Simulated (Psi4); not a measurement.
# CHFO (formyl fluoride) at M06-L/def2-TZVPP

Aim: the vertical ionisation energy of CHFO (formyl fluoride) at M06-L/def2-TZVPP, from 2 runs. 

The results are computed with Psi4 1.11.

1 further run of the same task is left out (set aside as unsound or not needed).

**Experimental background.**

From NIST CCCBDB, for the gas: dipole moment 2.02 D.

The results are compared with them further down.

## Step 1: The structure to begin with

CHFO has 4 atoms, charge 0, and is taken as a singlet. SMILES: `O=CF`. The coordinates come from a PBE0-D4/def2-TZVP relaxation.

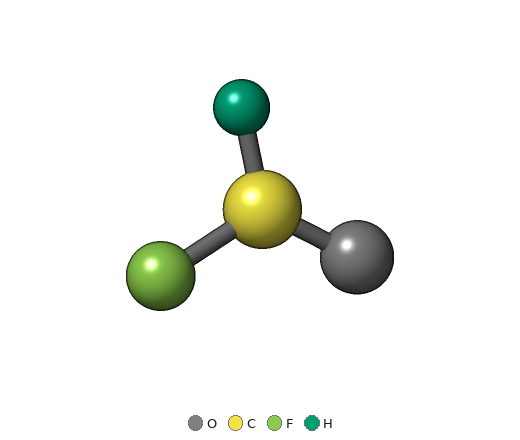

The structure, seen from a chosen angle (oxygen grey, carbon yellow, fluorine green, hydrogen teal).

## Step 2: Energy and forces at M06-L/def2-TZVPP

chfo.xyz reads:

```xyz
4
CHFO
O     -0.889340     0.201180     0.827740
C     -0.046400     0.067520     0.021620
F      0.585200    -1.091810    -0.181820
H      0.350540     0.823120    -0.667550
```

run_ase.py reads:

```python
import numpy as np
from ase.calculators.psi4 import Psi4
from ase.io import read

atoms = read('chfo.xyz')
calc = Psi4(atoms=atoms, method='m06-l', basis='def2-TZVPP', memory='2200MB', num_threads=1, charge=0, multiplicity=1, label='psi4-calc')
calc.psi4.set_options({'puream': True, 'e_convergence': 1e-09, 'd_convergence': 1e-08, 'scf_type': 'pk', 'dft_radial_points': 99, 'dft_spherical_points': 590})
atoms.calc = calc

forces = atoms.get_forces()
print(f'energy: {atoms.get_potential_energy():.6f} eV')
print('forces / eV A^-1')
print(np.round(forces, 5))
```

Command:

```
python run_ase.py
```

psi4-calc.dat, shortened:

```text
[...]
  Running in c1 symmetry.
[...]
  Nuclear repulsion =   67.665503781209736
[...]
  Multiplicity = 1
[...]
  Nalpha       = 12
  Nbeta        = 12
[...]
    Number of basis functions: 107
[...]
   @RKS iter   1:  -213.69998293238316   -2.64254e-01   5.77490e-03 ADIIS/DIIS
[...]
   @RKS iter  11:  -213.83258136780867   -4.00746e-12   5.21801e-09 DIIS
[...]
    Orbital Energies [Eh]
    ---------------------
    Doubly Occupied:
       1A    -24.539075     2A    -18.999485     3A    -10.217945
       4A     -1.241913     5A     -1.061804     6A     -0.628309
       7A     -0.530653     8A     -0.469854     9A     -0.464264
      10A     -0.375832    11A     -0.362621    12A     -0.294973
[...]
  @RKS Final Energy:  -213.83258136780867
   => Energetics <=
    Nuclear Repulsion Energy =             67.6655037812097362
    One-Electron Energy =                -428.5695863007200614
    Two-Electron Energy =                 171.9080646061052278
    DFT Exchange-Correlation Energy =     -24.8365634544035672
    Empirical Dispersion Energy =           0.0000000000000000
    VV10 Nonlocal Energy =                  0.0000000000000000
    Total Energy =                       -213.8325813678086718
[...]
 Multipole Moments:
 ------------------------------------------------------------------------------------
     Multipole            Electronic (a.u.)      Nuclear  (a.u.)        Total (a.u.)
 ------------------------------------------------------------------------------------
 L = 1.  Multiply by 2.5417464519 to convert [e a0] to [Debye]
 Dipole X            :          0.6259370           -0.2277781            0.3981589
 Dipole Y            :         -1.4532330            1.8022228            0.3489898
 Dipole Z            :         -0.0865299           -0.4500990           -0.5366289
 Magnitude           :                                                    0.7538534
[...]
  -Total Gradient:
     Atom            X                  Y                   Z
    ------   -----------------  -----------------  -----------------
       1        0.003214450942    -0.000910330703    -0.002922749104
       2       -0.001244503395    -0.001179695016     0.001711517922
       3       -0.001596201402     0.001688377556     0.000983509846
       4       -0.000371533253     0.000408037309     0.000223056857
[...]
```

On the terminal:

```text
energy: -5818.680916 eV
forces / eV A^-1
[[-0.16529  0.04681  0.15029]
 [ 0.06399  0.06066 -0.08801]
 [ 0.08208 -0.08682 -0.05057]
 [ 0.01911 -0.02098 -0.01147]]
```

It took 22 s on 1 thread of Intel Xeon 6975P-C (Granite Rapids), shared host; peak memory 0.99 GiB.

## Step 3: The doublet cation at the same level

chfo.py reads:

```python
import psi4

psi4.set_memory(2200000000)
psi4.set_num_threads(1)
psi4.set_output_file('run.log', False)

m = psi4.geometry("""
1 2
O     -0.889340     0.201180     0.827740
C     -0.046400     0.067520     0.021620
F      0.585200    -1.091810    -0.181820
H      0.350540     0.823120    -0.667550
symmetry c1
""")

psi4.set_options({
    'reference': 'uks',
    'puream': True,
    'e_convergence': 1e-09,
    'd_convergence': 1e-08,
    'scf_type': 'pk',
    'dft_radial_points': 99,
    'dft_spherical_points': 590,
    'maxiter': 100,
})

result, w = psi4.gradient('m06-l/def2-TZVPP', molecule=m, return_wfn=True)
psi4.oeprop(w, 'MAYER_INDICES', 'LOWDIN_CHARGES', 'MULLIKEN_CHARGES', title='M06-L')
print('gradient / Eh bohr^-1')
print(result.np.round(6))
print(f'energy = {w.energy():.10f} Eh')
```

Command:

```
python chfo.py
```

run.log, shortened:

```text
[...]
  Running in c1 symmetry.
[...]
  Nuclear repulsion =   67.665503781209736
[...]
  Multiplicity = 2
[...]
  Nalpha       = 12
  Nbeta        = 11
[...]
    Number of basis functions: 107
[...]
   @UKS iter   1:  -213.35296269981512    8.27660e-02   2.48144e-03 ADIIS/DIIS
[...]
   @UKS iter  12:  -213.38008933371074   -1.38130e-11   9.19552e-09 DIIS
[...]
   @S^2 Observed:                7.568009157E-01
[...]
  @UKS Final Energy:  -213.38008933371074
   => Energetics <=
    Nuclear Repulsion Energy =             67.6655037812097362
    One-Electron Energy =                -419.9218383993090811
    Two-Electron Energy =                 163.3251982811324865
    DFT Exchange-Correlation Energy =     -24.4489529967438912
    Empirical Dispersion Energy =           0.0000000000000000
    VV10 Nonlocal Energy =                  0.0000000000000000
    Total Energy =                       -213.3800893337107425
[...]
 Multipole Moments:
 ------------------------------------------------------------------------------------
     Multipole            Electronic (a.u.)      Nuclear  (a.u.)        Total (a.u.)
 ------------------------------------------------------------------------------------
 L = 1.  Multiply by 2.5417464519 to convert [e a0] to [Debye]
 Dipole X            :          0.2297656           -0.2277781            0.0019875
 Dipole Y            :         -0.8018515            1.8022228            1.0003714
 Dipole Z            :          0.0697473           -0.4500990           -0.3803517
 Magnitude           :                                                    1.0702403
[...]
  -Total Gradient:
     Atom            X                  Y                   Z
    ------   -----------------  -----------------  -----------------
       1        0.044684960603    -0.012158867331    -0.040814538542
       2       -0.078201510198     0.072655365592     0.051998106240
       3        0.028806405105    -0.043078574320    -0.012983865579
       4        0.004704923498    -0.017408500176     0.001802040869
[...]
```

On the terminal:

```text
gradient / Eh bohr^-1
[[ 0.044685 -0.012159 -0.040815]
 [-0.078202  0.072655  0.051998]
 [ 0.028806 -0.043079 -0.012984]
 [ 0.004705 -0.017409  0.001802]]
energy = -213.3800893337 Eh
```

Run time: 34 s. Hardware: 1 thread of Intel Xeon 6975P-C (Granite Rapids), shared host; peak memory 0.98 GiB.

## Step 4: Outcome

At M06-L/def2-TZVPP:

| quantity | value |
| --- | --- |
| singlet CHFO: total energy | -213.83258 Eh |
| singlet CHFO: dipole moment | 1.92 D |
| singlet CHFO: HOMO energy | -8.03 eV |
| singlet CHFO: LUMO energy | -1.72 eV |
| singlet CHFO: HOMO–LUMO gap | 6.31 eV |
| singlet CHFO: largest force on an atom | 0.228 eV/Å |
| doublet cation: total energy | -213.38009 Eh |
| doublet cation: HOMO energy (highest over α and β) | -18.76 eV |
| doublet cation: LUMO energy (lowest over α and β) | -16.48 eV |
| doublet cation: ⟨S²⟩ | 0.757 |
| doublet cation: largest force on an atom | 6.106 eV/Å |
| vertical ionisation energy (to the doublet cation) | 12.313 eV |

In words: Removing an electron at fixed nuclei costs 12.31 eV (284 kcal/mol). −ε(HOMO) before ionisation, 8.03 eV, is 4.29 eV below this ionisation energy. At M06-L/def2-TZVPP: The measured dipole moment is 2.02 D (NIST CCCBDB); the computed value is 0.10 D (5 %) too low. Mulliken charges (doublet cation) run from +0.00 on F3 to +0.55 on C2.
